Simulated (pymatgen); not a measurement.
# VF₃ seen with X-rays and with neutrons

VF₃ (space group P4₂/mnm, No. 136), a = 4.870 Å and c = 9.031 Å (computed by DFT). The two patterns below are simulations from the same structure, for Mo Kα radiation (0.7107 Å) and neutrons of 2.0775 Å (without magnetic scattering). The axis d doesn’t depend on the wavelength, so lines of the same planes stand at the same place.

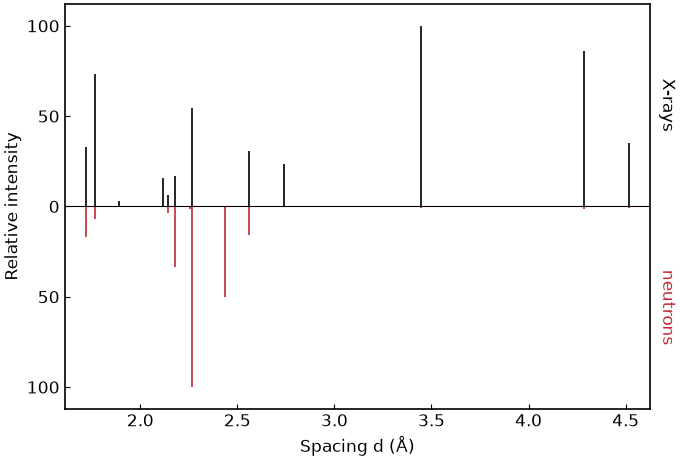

In the range that both cover, (110) (d = 3.444 Å) is the strongest line with X-rays and (113) (d = 2.267 Å) with neutrons. (113) goes from 54 % with X-rays to 100 % with neutrons. (110) goes from 100 % with X-rays to 1 % with neutrons. X-rays scatter from electrons, so V with 23 of them outweighs F with 9, and the atoms' scattering falls off towards small d. Neutrons scatter from nuclei, without such a fall-off, and with scattering lengths that have nothing to do with the number of electrons: −0.4 fm for V and 5.7 fm for F. The negative sign of V means a phase opposite to that of the other nuclei. Both patterns are scaled to their strongest line in the range shown; lines under about 1 % are missing. The run says nothing on whether this crystal structure is the stable one.

Measured cost of the runs behind these results (pymatgen, VF3), all on 1 thread of Arm Neoverse V2, shared host:

| run | wall time |
| --- | --- |
| X-ray powder pattern | 1.2 s |
| neutron powder pattern | 1.2 s |
